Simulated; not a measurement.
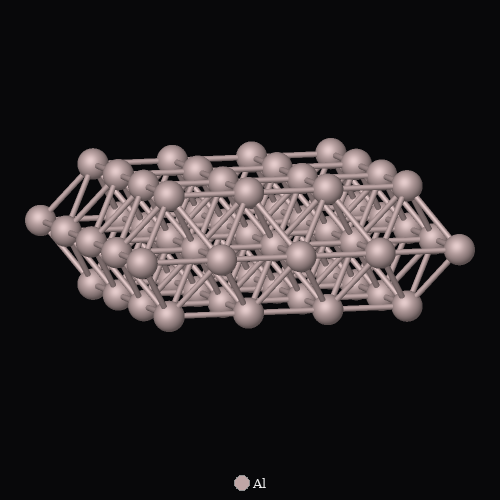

The system is H on an Al(100) slab cut from the Fm-3m phase, its upper half relaxed before the scan (12 atoms of substrate and one adsorbate in a 2 × 2 cell); the picture shows it without the atoms that are moved over the map. H is moved along a line over the surface and along the normal, above a rigid substrate. The first coordinate is: position of H13 along the diagonal of the surface cell, from above Al9; the second: height of H13 above the plane of Al9. Grid: 6 × 8 points; 25 points were computed and 12 follow by symmetry. At 11 points there is no value (left out of the scan, as a rule where atoms come close). Points are written as (first, second). Energies: eV, counted from the lowest grid point. The runs have no spin polarisation, so an open-shell adsorbate far from the surface lies too high. The calculation used an electronic-structure code, DFT PBEsol, scalar-relativistic, plane waves, PAW. Settings: cutoff 420 eV, k-mesh 5×5×1, gaussian smearing 0.1 eV, no spin polarisation.

Range: position of H13 along the diagonal of the surface cell from 0.00 to 3.35 Å; height of H13 above the plane of Al9 from −0.30 to 3.27 Å.

> What will the energy surface look like?

The lowest grid point is at (1.34 Å, 1.18 Å) [nearest 1 Al at 1.78 Å]. Some other grid points that lie below all their computed neighbours, which need not make them true minima: (0.00 Å, 1.67 Å) [nearest 1 Al at 1.67 Å] (0.09 eV higher). The highest grid point, (2.01 Å, 3.27 Å) [nearest 4 Al at 3.84 Å], lies 2.52 eV above the lowest.

```tsv
second ↓, first →	0.00	0.67	1.34	2.01	2.68	3.35
3.27	2.44	2.46	2.50	2.52	2.50	2.46
2.57	1.60	1.67	1.82	1.90	1.82	1.67
2.07	0.68	0.82	1.12	1.29	1.12	0.82
1.67	0.09	0.16	0.51	0.77	0.51	0.16
1.18	2.16	0.62	0.00	0.26	0.00	0.62
0.69	–	–	0.24	0.08	0.24	–
0.19	–	–	1.16	0.27	1.16	–
−0.30	–	–	–	0.49	–	–
```

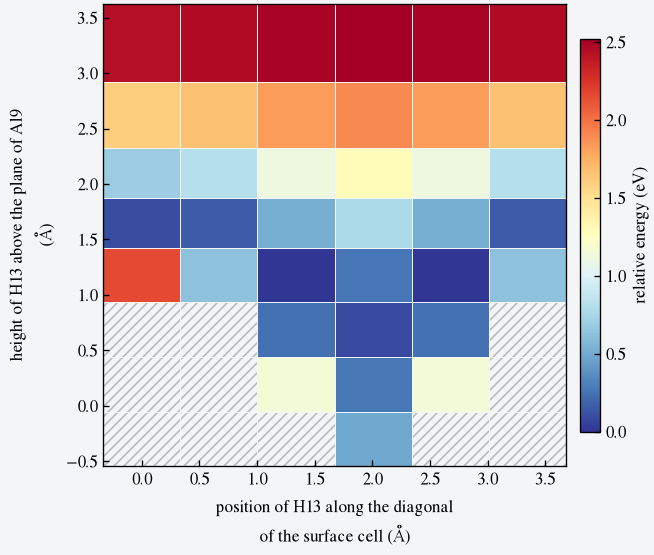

The picture shows one coloured cell a grid point, hatched blanks where no value was computed.

Each point was launched as `dft run input.yaml --threads 1 --pin off --max-ram 3072MiB --backend cpu --events-out ev --progress --plain --runs-dir out`. Time for the 25 points that were run: 5.1 min on 1 thread of Intel(R) Xeon(R) Platinum 8259CL CPU @ 2.50GHz (Skylake/Cascade Lake), on a shared host.
